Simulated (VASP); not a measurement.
# Nb₃In: electron bands, by element

Nb₃In, cubic, space group Pm3̄n (No. 223); a = 5.231 Å. Computed with LDA in VASP (6 × 6 × 6 k-points). The size of the dots shows how much of each state lies on each element, as shares of the weight projected on atoms.

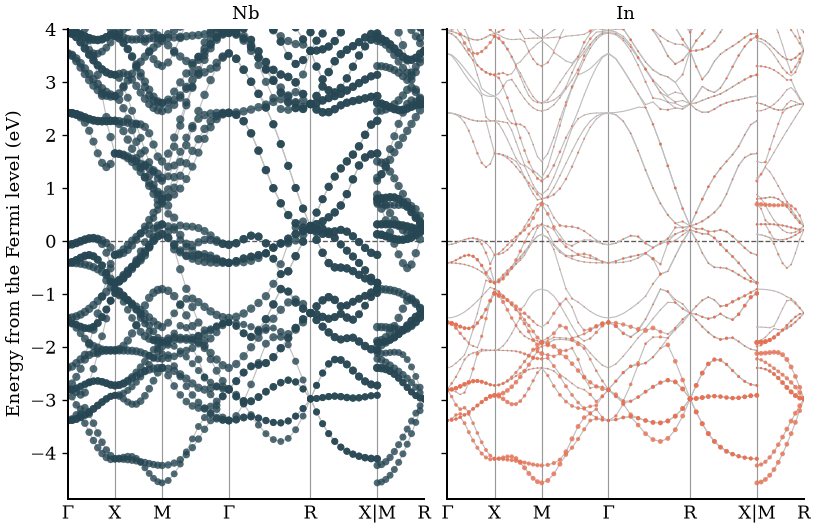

Within 0.3 eV of the Fermi level the states on these lines have 94 % of their weight on Nb and 6 % on In. The run leaves out spin–orbit coupling, which for In splits and shifts bands noticeably.

Cost of the run (VASP, SCF and bands, LDA, Nb3In, 8 atoms, k-mesh 6×6×6, cutoff 400 eV): 80 s of wall time on 8 MPI ranks of Intel Xeon 6975P-C (Granite Rapids), shared host.
